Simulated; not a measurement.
# CH2Cl2 on GaSb (110)

Aim: for GaSb, adsorb CH2Cl2 from several starts and take the binding apart.

The COD entry's cell or inner coordinates are ideal or old and differ from later refinements, so a difference from it is no clean test against experiment.

Computed with an electronic-structure code (DFT PBE+D3(BJ), scalar-relativistic, plane waves, PAW, unless a step's input says otherwise).

2 further runs of the same task are left out: 2 set aside as unsound or not needed.

**1. The system as given**

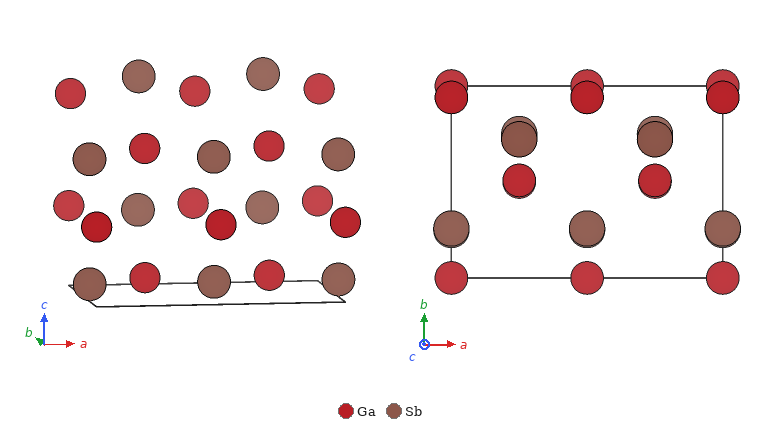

The starting structure, seen from the side (left, normal up) and from above (right) (gallium red, antimony brown; 1×1 surface cells, with atoms on the cell's edges repeated; the outline under the slab is one cell, and the vacuum is left out).

Coordinates:

```cif
data_structure
_symmetry_space_group_name_H-M 'Pm'
_symmetry_Int_Tables_number 6
_cell_length_a 6.1293
_cell_length_b 4.3340
_cell_length_c 22.5011
_cell_angle_alpha 90.000
_cell_angle_beta 90.000
_cell_angle_gamma 90.000
_cell_volume 597.73
loop_
_atom_site_label
_atom_site_type_symbol
_atom_site_symmetry_multiplicity
_atom_site_Wyckoff_symbol
_atom_site_fract_x
_atom_site_fract_y
_atom_site_fract_z
_atom_site_occupancy
Ga1 Ga 1 b 0.50000 0.50000 0.35554 1
Sb1 Sb 1 a 0.25000 0.00000 0.35554 1
Ga2 Ga 1 a 0.00000 0.00000 0.45185 1
Sb2 Sb 1 b 0.75000 0.50000 0.45185 1
Ga3 Ga 1 b 0.50812 0.50000 0.55443 1
Sb3 Sb 1 a 0.25764 0.00000 0.54794 1
Ga4 Ga 1 a 0.94064 0.00000 0.62655 1
Sb4 Sb 1 b 0.72275 0.50000 0.65837 1
```

Planes are indexed in the bulk's conventional cell (F-43m (No. 216)), a = 6.129 Å, b = 6.129 Å, c = 6.129 Å, α = 90.00°, β = 90.00°, γ = 90.00°.

It is a (110) slab, 6.5 Å thick as cut, with 16 Å of vacuum, in a 2×1 surface cell; its outer planes are GaSb (top) and GaSb (bottom). An earlier relaxation, lower half held, gave -82141.9162 eV, gap on the mesh 0.31 eV (a mesh can miss band crossings, so it may be none), dipole along +c 0.037 e·Å per cell.

**2. CH2Cl2, tilted, over a hollow (nearest Ga) site**

The input, input.yaml:

```yaml
crystal:
  lattice:
    - [8.6680824697, 0.0, 0.0]
    - [0.0, 6.1292598942, 0.0]
    - [0.0, 0.0, 26.6725618523]
  atoms:
    - { symbol: Ga, position: [0.25, 0.5, 0.2999336939] }
    - { symbol: Ga, position: [0.75, 0.5, 0.2999336939] }
    - { symbol: Sb, position: [0.5, 0.25, 0.2999336939] }
    - { symbol: Sb, position: [0.0, 0.25, 0.2999336939] }
    - { symbol: Ga, position: [0.5, 0.0, 0.3811790061] }
    - { symbol: Ga, position: [0.0, 0.0, 0.3811790061] }
    - { symbol: Sb, position: [0.75, 0.75, 0.3811790061] }
    - { symbol: Sb, position: [0.25, 0.75, 0.3811790061] }
    - { symbol: Ga, position: [0.75, 0.5081177981, 0.4677171593] }
    - { symbol: Ga, position: [0.25, 0.5081177981, 0.4677171593] }
    - { symbol: Sb, position: [0.0, 0.257636995, 0.4622406981] }
    - { symbol: Sb, position: [0.5, 0.257636995, 0.4622406981] }
    - { symbol: Ga, position: [0.0, -0.0593649517, 0.5285617212] }
    - { symbol: Ga, position: [0.5, -0.0593649517, 0.5285617212] }
    - { symbol: Sb, position: [0.25, 0.7227452507, 0.5554069237] }
    - { symbol: Sb, position: [0.75, 0.7227452507, 0.5554069237] }
    - { symbol: Cl, position: [0.6598731631, 0.1005974329, 0.6615647054] }
    - { symbol: C, position: [0.8034751845, 0.180318595, 0.6176319176] }
    - { symbol: Cl, position: [0.8877157227, 0.4309897415, 0.6370188817] }
    - { symbol: H, position: [0.8939731371, 0.0526462203, 0.6155998668] }
    - { symbol: H, position: [0.75, 0.2013384491, 0.5801514534] }
basis:
  ecutwfc: 420
kpoints:
  mp_grid: { grid: [2, 3, 1] }
hamiltonian:
  xc: pbe
  dispersion: d3bj
scf:
  occupations: { method: gaussian, width: 0.1 }
output:
  forces: true
  eigenvalues: true
  write_density: true
  write_potential: true
  elf: true
  volumetric_format: npy
relax:
  adjacent_minimum: "off"
  f_tol: 0.04
  max_steps: 100
  constraints: [{ sites: [0, 1, 2, 3, 4, 5, 6, 7] }]
efield:
  axis: 3
  dipole_correction: true
  ramp_width: 0.04
```

Command:

```bash
$ dft run input.yaml --threads 4 --pin off --max-ram 10240MiB --backend cpu --events-out ev --progress --plain --runs-dir out
```

Standard output:

```text
Warning: RAYON_NUM_THREADS=4 ignored (pool sized by the plan → 4); use --threads N
Engine: dft, x86_64-unknown-linux-gnu
Pseudopotentials: kind: paw
Pseudopotential: Ga, paw, valence charge 13, recommended cutoff 420 eV (normal), Ga.paw
Pseudopotential: Sb, paw, valence charge 15, recommended cutoff 420 eV (normal), Sb.paw
Pseudopotential: Cl, paw, valence charge 7, recommended cutoff 420 eV (normal), Cl.paw
Pseudopotential: C, paw, valence charge 4, recommended cutoff 420 eV (normal), C.paw
Pseudopotential: H, paw, valence charge 1, recommended cutoff 420 eV (normal), H.paw
Functional definition: PBE
  parameter kappa = 0.804
  parameter beta = 0.06672455060314922
  exchange = pbe_x(kappa = kappa, mu = beta*pi^2/3)
  correlation = pbe_c(beta = beta)
Crystal: 21 atoms, lattice volume = 1417.085 Å³
Basis set: ecut = 420 eV, 27681 PW (Γ), exchange–correlation on 120×90×360 points (8 copies of the dense FFT grid, shifted against one another)
Bands: 147, of which v1, the nominal top of the filled ones, is band 122 counted from 1 (121 counted from 0)
Symmetry: 1 space group operations
Space group: P1 (ITA 1), of the structure as read, at distance tolerance 1.1e-4 Å
k-points: 4 of 6 (time reversal used)
Non-local potential: Ga, projectors of the file, l = 0: 2, l = 1: 2, l = 2: 3, l = 3: 1
Non-local potential: Sb, projectors of the file, l = 0: 2, l = 1: 2, l = 2: 2, l = 3: 2
Non-local potential: Cl, projectors of the file, l = 0: 2, l = 1: 2, l = 2: 2
Non-local potential: C, projectors of the file, l = 0: 2, l = 1: 2, l = 2: 1
Non-local potential: H, projectors of the file, l = 0: 2, l = 1: 1
PAW form: soft (Blöchl's): semilocal exchange-correlation on the pseudo side does not see the compensation charge
PAW one-centre angular grid: Ga, 590 points (default); XC on 64 Gauss nodes
PAW one-centre angular grid: Sb, 590 points (default); XC on 64 Gauss nodes
PAW one-centre angular grid: Cl, 110 points (default); XC on 64 Gauss nodes
PAW one-centre angular grid: C, 110 points (default); XC on 64 Gauss nodes
PAW one-centre angular grid: H, 110 points (default); XC on 64 Gauss nodes
Initial density: superposition of atomic densities (neutral atoms: chi_scale 0, normalization atom), corrected by the library's trained network
Initial wavefunctions: pseudopotential atomic-orbital guess
Functional: x = pbe(κ = 0.804, μ = 0.2195149727645171), c = pbe(β = 0.06672455060314922)
SCF iter   1: F=—  HF=-84584.736453 eV  |F-HF|=—  |Δ(HF+E_count)|=         —  Δρ=2.04e-3  dr2=2.42e-1  ethr=1.77e-3  p=-0.046 e·Å  D=-5.83e-3 V/Å  ΔV_dip=0.16 eV  dr2_dipole=8.28e-3  V_vac-E_F(+/−)=4.66/4.51 eV  ⟨swp⟩=6.5  Hψ=2489  notcnv=0  defer=12
efield: sawtooth ramp at fractional position 0.9607 (placed from the atoms, in the widest stretch of the axis that holds none; the zero of the levels goes with the place), width 0.0400; the density the first Hamiltonian is built on has a dipole p = -0.046 e·Å; the dipole correction subtracts the counter field D = -5.83e-3 V/Å, which shifts the + side's vacuum level by +0.16 eV against the − side's; the planar-averaged density in the ramp window peaks in size at 1.9e-6 e/Å³
preconditioner: auto → Resta (q_TF=auto, 2.035 Å⁻¹)  ε∞=1.9  [insulator: Δε(μ)=0.395 eV  Ē_g=13.042 eV  σ=0.100 eV  W_gap=0.99  n_scr=194 (ndim 8)  ℏωp=12.6 eV  f_vac=0.587  D(μ)=0.12/eV (n_scr^D=0)  ε∞_Penn≈1.9  vacuum switching on, ρ_ref=1.2e-2 e/Å³]
SCF iter   2: F=—  HF=-84584.735876 eV  |F-HF|=—  |Δ(HF+E_count)|=   5.77e-4  Δρ=1.29e-3  dr2=5.67e-1  ethr=9.91e-5  p=-0.132 e·Å  D=-1.69e-2 V/Å  ΔV_dip=0.45 eV  dr2_dipole=2.64e-1  V_vac-E_F(+/−)=4.77/4.31 eV  ⟨swp⟩=2.2  Hψ=836  notcnv=0  defer=62
preconditioner: auto → LDOS  [insulator: Δε(μ)=0.267 eV  Ē_g=13.048 eV  σ=0.100 eV  W_gap=0.93  n_scr=194 (ndim 8)  ℏωp=12.6 eV  f_vac=0.587  D(μ)=1.09/eV (n_scr^D=2)  ε∞_Penn≈1.9  β→1.0]
SCF iter   3: F=—  HF=-84584.710019 eV  |F-HF|=—  |Δ(HF+E_count)|=   2.59e-2  Δρ=1.03e-3  dr2=1.10e-1  ethr=9.91e-5  p=0.082 e·Å  D=1.05e-2 V/Å  ΔV_dip=-0.28 eV  dr2_dipole=5.17e-2  V_vac-E_F(+/−)=4.17/4.44 eV  ⟨swp⟩=2.5  Hψ=685  notcnv=0  defer=62
SCF iter   4: F=—  HF=-84584.693769 eV  |F-HF|=—  |Δ(HF+E_count)|=   1.62e-2  Δρ=3.51e-4  dr2=1.10e-2  ethr=4.52e-5  p=0.008 e·Å  D=1.04e-3 V/Å  ΔV_dip=-0.03 eV  dr2_dipole=2.37e-3  V_vac-E_F(+/−)=4.39/4.42 eV  ⟨swp⟩=2.0  Hψ=830  notcnv=0  defer=61
SCF iter   5: F=—  HF=-84584.692563 eV  |F-HF|=—  |Δ(HF+E_count)|=   1.21e-3  Δρ=1.24e-4  dr2=1.43e-3  ethr=4.52e-6  p=0.004 e·Å  D=5.39e-4 V/Å  ΔV_dip=-0.01 eV  dr2_dipole=4.22e-4  V_vac-E_F(+/−)=4.40/4.41 eV  ⟨swp⟩=2.0  Hψ=681  notcnv=0  defer=61
SCF iter   6: F=—  HF=-84584.692430 eV  |F-HF|=—  |Δ(HF+E_count)|=   1.33e-4  Δρ=4.14e-5  dr2=5.87e-5  ethr=5.85e-7  p=-0.000 e·Å  D=-4.62e-5 V/Å  ΔV_dip=0.00 eV  dr2_dipole=9.21e-6  V_vac-E_F(+/−)=4.41/4.41 eV  ⟨swp⟩=2.0  Hψ=679  notcnv=0  defer=61
SCF iter   7: F=-84584.692436 eV  HF=-84584.692443 eV  |F-HF|=6.83e-6  |Δ(HF+E_count)|=   1.28e-5  Δρ=2.24e-5  dr2=1.47e-5  ethr=1.64e-8  p=-0.002 e·Å  D=-2.37e-4 V/Å  ΔV_dip=0.01 eV  dr2_dipole=1.18e-9  V_vac-E_F(+/−)=4.41/4.41 eV  ⟨swp⟩=23.0  Hψ=6899  notcnv=0
SCF 1 converged in 7 iterations: F = -84584.692436 eV  dr2 = 1.47e-5
relax step   1: F+E_penalty+E_count = -84584.69243621 eV  Δ(F+E_penalty+E_count) = +0.000e0 eV  max|allowed force component| = 8.165e-1 eV/Å  Δτ_max = 0.0000 Å  (7 SCF iters, dr2 threshold 4.00e-5 eV, accepted)
[... from here on, the SCF cycles and remarks between the steps are left out, and one step in 2 is shown ...]
relax step   2: F+E_penalty+E_count = -84584.93702847 eV  Δ(F+E_penalty+E_count) = -2.446e-1 eV  max|allowed force component| = 3.484e-1 eV/Å  Δτ_max = 0.1947 Å  (7 SCF iters, dr2 threshold 4.17e-5 eV, accepted)
relax step   4: F+E_penalty+E_count = -84585.09832181 eV  Δ(F+E_penalty+E_count) = -6.508e-2 eV  max|allowed force component| = 4.063e-1 eV/Å  Δτ_max = 0.2000 Å  (6 SCF iters, dr2 threshold 2.68e-5 eV, accepted)
relax step   6: F+E_penalty+E_count = -84585.15937268 eV  Δ(F+E_penalty+E_count) = -2.576e-2 eV  max|allowed force component| = 1.316e-1 eV/Å  Δτ_max = 0.2000 Å  (6 SCF iters, dr2 threshold 1.00e-4 eV, accepted)
relax step   8: F+E_penalty+E_count = -84585.18619006 eV  Δ(F+E_penalty+E_count) = -1.052e-2 eV  max|allowed force component| = 2.452e-1 eV/Å  Δτ_max = 0.1958 Å  (7 SCF iters, accepted)
relax step  10: F+E_penalty+E_count = -84585.20950885 eV  Δ(F+E_penalty+E_count) = -1.208e-2 eV  max|allowed force component| = 2.156e-1 eV/Å  Δτ_max = 0.1949 Å  (6 SCF iters, dr2 threshold 8.92e-5 eV, accepted)
relax step  12: F+E_penalty+E_count = -84585.24189406 eV  Δ(F+E_penalty+E_count) = -1.775e-2 eV  max|allowed force component| = 8.774e-2 eV/Å  Δτ_max = 0.1950 Å  (6 SCF iters, dr2 threshold 7.58e-6 eV, accepted)
relax step  14: F+E_penalty+E_count = -84585.27373317 eV  Δ(F+E_penalty+E_count) = -1.544e-2 eV  max|allowed force component| = 5.232e-2 eV/Å  Δτ_max = 0.1943 Å  (7 SCF iters, dr2 threshold 2.17e-6 eV, accepted)
relax step  16: F+E_penalty+E_count = -84585.29598865 eV  Δ(F+E_penalty+E_count) = -1.044e-2 eV  max|allowed force component| = 7.521e-2 eV/Å  Δτ_max = 0.1951 Å  (8 SCF iters, accepted)
relax step  18: F+E_penalty+E_count = -84585.30692840 eV  Δ(F+E_penalty+E_count) = -4.203e-3 eV  max|allowed force component| = 5.106e-2 eV/Å  Δτ_max = 0.1954 Å  (8 SCF iters, accepted)
relax step  20: F+E_penalty+E_count = -84585.30816014 eV  Δ(F+E_penalty+E_count) = -3.712e-4 eV  max|allowed force component| = 2.652e-2 eV/Å  Δτ_max = 0.0157 Å  (5 SCF iters, dr2 threshold 2.21e-6 eV, accepted)
relax step  21: F+E_penalty+E_count = -84585.30816066 eV  Δ(F+E_penalty+E_count) = -5.278e-7 eV  max|allowed force component| = 2.685e-2 eV/Å  Δτ_max = 0.0000 Å  (3 SCF iters, accepted)
WARN: The output density's exchange-correlation potential varies sharply where the density is thin. Do not read a vacuum level from v_tot or v_xc, or from such a field of the output density. On a cell that repeats whose density bears no net charge and no dipole along the vacuum's axis use v_es (v_loc + v_h of the components); under efield.dipole_correction with no amplitude use v_es + v_field, which holds any external_charges[].barrier, or the levels of the report's work_function block, which leave it out; under a non-zero efield.amplitude the vacuum is tilted and has no level; on a cell that repeats and bears such a dipole with no correction it is tilted too, and efield.dipole_correction with no amplitude gives each side of its ramp a level where efield: is served; in a cell that repeats whose density bears a net charge (total_charge, or a fill off its count) it is curved and has none; of a slab under crystal.periodic whose density bears no net charge use v_es, which has a level on each side, short of where the two are joined; of another it falls or rises all the way out and has none; of a slab beside external_charges read slab_vacuum_level instead, which it has where they leave it neutral. The grid or the basis barely resolves most such structure, and the values can differ between equally converged runs; as a rule a tighter scf.convergence.dr2_threshold does not remove it. Where the density itself ripples (under the LDA too) a higher basis.ecutwfc lessens it. The files hold the spikes' plane waves up to the density's cutoff. Files: v_tot_of_output_density and the like, and their columns of v_z.tsv (output.write_potential); v_xc_of_output_density and the like, and their columns of v_comp_z.tsv (output.write_potential_components). Measured: with its Gaussian average of σ = 0.25 Å subtracted twice, the exchange-correlation potential is over 0.1 eV at 1510 of the grid points where the equally averaged density (valence and model cores) is under 1e-3 e/Å³, and 0.775 eV at the most among them, at an averaged density of 9.3e-4 e/Å³. The input density's (outcome.potential() and, of a run that writes arrays, v_tot and v_xc) is over 0.1 eV, so measured, at 1510 points of its own thin density, 0.775 eV at the most. See output.write_potential in the manual, Limitations
SCF converged after 3 iterations
Free energy (F): -84585.308161 eV
Harris-Foulkes:  -84585.308161 eV  (|F-HF|=3.62e-8)
Internal energy: -84585.305193 eV  (E = F + TS)
E sigma→0 (E₀):  -84585.306677 eV
Entropy (-TS):   -0.002968 eV (-0.141 meV/atom)
Fermi energy:    0.013117 eV
Dipole field:    D = 0.008333 V/Å  (p = 0.065256 e·Å, saw-weighted, corrected)
Work function:   Φ+ = 4.1988 eV   Φ− = 4.4211 eV
Levels:          The Fermi level and band energies are counted from a zero that moves with the ramp; work functions are not
--- Per-component energies (eV) ---
  E_band       = -3963.431344
  E_kinetic    = 3011.527111
  E_local      = -212134.644212  (includes V_loc(G=0)·N_el)
  E_nonlocal   = 6377.174213
  E_hartree    = 103783.578897
  E_xc         = -1932.408537
  E_vxc        = -1548.524563  (∫ρ·V_xc dr)
  E_paw        = -53926.311782  (= ΣΔE_a)
  E_vpaw       = -7238.287263  (= ΣTr[D̂ρ^β])
  E_aug_tail   = -0.003491  (compensation charges beyond the density's cutoff)
  E_efield     = 0.000272  (sawtooth field / dipole correction)
  E_vefield    = 2.163431  (∫n·V_field dr)
  E_ewald      = 70240.034989
  E_disp       = -4.252653  (pairwise vdW)
  E_smearing   = -0.002968  (= −TS)
  E_closure    = -0.000000  (closes the sum)
  Σ components = -84585.308161   (vs F -84585.308161, Δ=0.00e0)
--- Forces (eV/Å), atoms counted from 1 ---
  atom   1  Ga     0.00841400    -0.64936556     0.96196101
  atom   2  Ga    -0.00970629    -0.64519452     0.95908911
  atom   3  Sb    -0.00015969     0.01918250    -1.16605575
  atom   4  Sb    -0.00018329     0.02433847    -1.14894328
  atom   5  Ga    -0.00463871     0.27987706     0.27616642
  atom   6  Ga     0.00302645     0.27890066     0.29995675
  atom   7  Sb    -0.00756748     0.34859309    -0.10376828
  atom   8  Sb     0.00771222     0.34563891    -0.08755099
  atom   9  Ga     0.00067122    -0.00284053    -0.00454753
  atom  10  Ga    -0.00019788     0.00132342     0.00402073
  atom  11  Sb    -0.00658932     0.00025162     0.00558247
  atom  12  Sb     0.00634012     0.00048488     0.00511412
  atom  13  Ga     0.00297719     0.00189525    -0.00393137
  atom  14  Ga    -0.00091139     0.00427935    -0.00116987
  atom  15  Sb    -0.00077836    -0.01028546     0.00336338
  atom  16  Sb     0.00068246     0.00101887     0.00098318
  atom  17  Cl     0.02685194     0.00147791     0.00942066
  atom  18  C     -0.01203952     0.01456454    -0.02245088
  atom  19  Cl    -0.00208897    -0.00858929    -0.01380967
  atom  20  H      0.00187988     0.00205148     0.00316808
  atom  21  H     -0.01371150    -0.00764734     0.02329298
  max |Σ_I F_I| component: 1.09e-4 eV/Å
--- Band table (eV) ---
[... 4 lines left out ...]
--- Relaxed structure (21 steps of the walk, 21 accepted, 0 SCFs on fresh bases) ---
  F+E_penalty+E_count = -84585.30816066 eV   max|allowed force component| = 2.685e-2 eV/Å
  atoms:
    - { symbol: Ga, position: [0.24999999999999997, 0.5, 0.2999336939] }
    - { symbol: Ga, position: [0.7499999999999999, 0.5, 0.2999336939] }
    - { symbol: Sb, position: [0.49999999999999994, 0.25, 0.2999336939] }
    - { symbol: Sb, position: [0.0, 0.25, 0.2999336939] }
    - { symbol: Ga, position: [0.49999999999999994, 0.0, 0.38117900610000005] }
    - { symbol: Ga, position: [0.0, 0.0, 0.38117900610000005] }
    - { symbol: Sb, position: [0.7499999999999999, 0.75, 0.38117900610000005] }
    - { symbol: Sb, position: [0.24999999999999997, 0.75, 0.38117900610000005] }
    - { symbol: Ga, position: [0.7487137847466191, 0.5068180800702587, 0.46727091312413394] }
    - { symbol: Ga, position: [0.2502362427205945, 0.509373324653577, 0.4678599440636123] }
    - { symbol: Sb, position: [0.00016814715590648453, 0.2592392153536104, 0.46212560222815735] }
    - { symbol: Sb, position: [0.49899690571867417, 0.2562886761361603, 0.46194326425803756] }
    - { symbol: Ga, position: [0.0024147097711389592, -0.057899031475914534, 0.5280540124406987] }
    - { symbol: Ga, position: [0.4990191116002323, -0.04999175462568039, 0.5313308274151269] }
    - { symbol: Sb, position: [0.2496056104674816, 0.7224305590325047, 0.5556088437447867] }
    - { symbol: Sb, position: [0.751724104616704, 0.7256836829346308, 0.554103796091716] }
    - { symbol: Cl, position: [0.4917873051246346, 0.22916372900830656, 0.618190999497034] }
    - { symbol: C, position: [0.6891651111499126, 0.22136091087643228, 0.6393157264359517] }
    - { symbol: Cl, position: [0.7174965357505202, 0.38390749464081375, 0.6931721873270348] }
    - { symbol: H, position: [0.7162981649130886, 0.05139587103304412, 0.6480072345645025] }
    - { symbol: H, position: [0.759113091980799, 0.2874979412196578, 0.608649083519169] }
```

It took 5.6 min on 4 threads of Intel Xeon 6975P-C (Granite Rapids), shared host; peak memory 3.4 GiB.

The steps of the relaxation:

```
step  E - E(step 1) (eV/cell)  largest force component (eV/Å)
   1                   0.0000                          0.8165
   2                  -0.2446                          0.3484
   3                  -0.3408                          0.3837
   4                  -0.4059                          0.4063
   5                  -0.4412                          0.3591
   6                  -0.4669                          0.1316
   7                  -0.4832                          0.1031
   8                  -0.4938                          0.2452
   9                  -0.5050                          0.2987
  10                  -0.5171                          0.2156
  11                  -0.5317                          0.1370
  12                  -0.5495                          0.0877
  13                  -0.5659                          0.0727
  14                  -0.5813                          0.0523
  15                  -0.5931                          0.0518
  16                  -0.6036                          0.0752
  17                  -0.6103                          0.0483
  18                  -0.6145                          0.0511
  19                  -0.6154                          0.0490
  20                  -0.6157                          0.0265
  21                  -0.6157                          0.0269
```

Step 1 is the start.

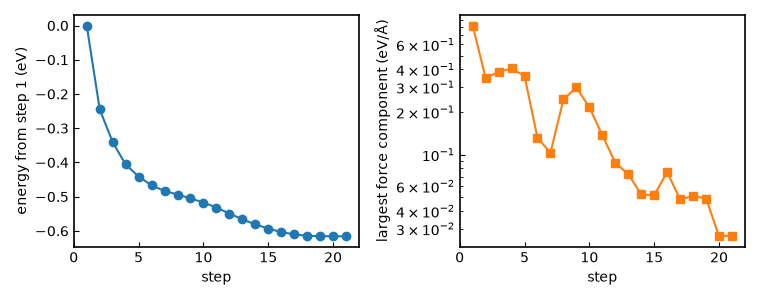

Energy and largest force along the relaxation.

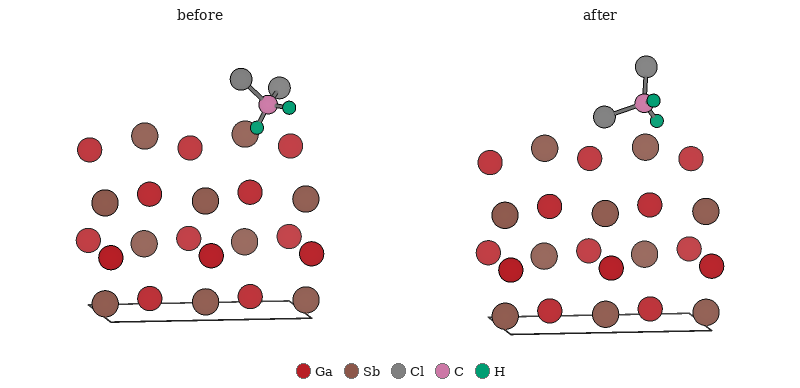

Before and after, at one scale.

A dipole layer in the vacuum cancels the field that periodic copies would set up if the slab's two faces differ.

Atoms 1, 2, 3, 4, 5, 6, 7, 8 (counted from 1; the input counts from 0) are held at their places.

This gives gap on the mesh 0.31 eV (a mesh can miss band crossings, so it may be none); dipole along +c 0.065 e·Å per cell.

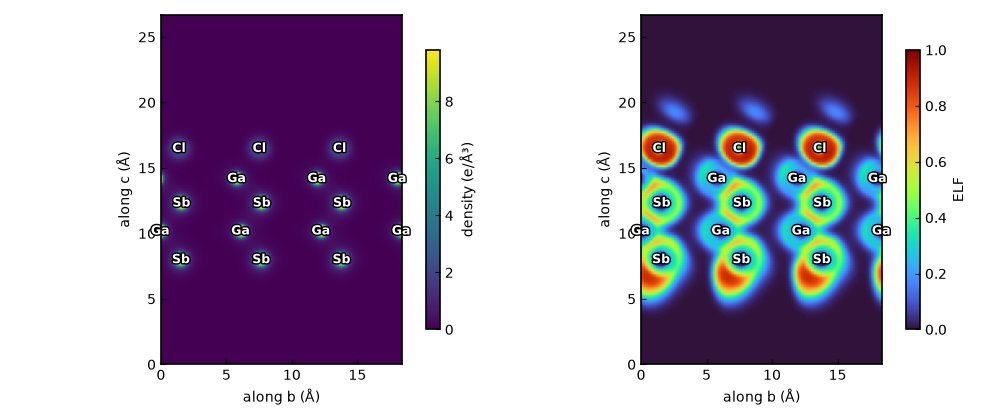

Density (left) and ELF (right) in a lattice plane of the grid's cell (edges 6.13 and 26.67 Å, at 0.492 of the third edge), which holds Sb and Ga and Cl. Only atoms in the plane are labelled; the density scale stops at 9.81 e/Å³. Both are smooth fields of the valence electrons: close to the nuclei they are not physical.

Maxima of ELF outside the ion cores: 1.00 at H; 0.93 beside Cl, off the lines to its neighbours, 0.8 Å from Cl; 0.88 outside the outer layer, 1.7 Å from Sb.

[end of part 1 of 4]
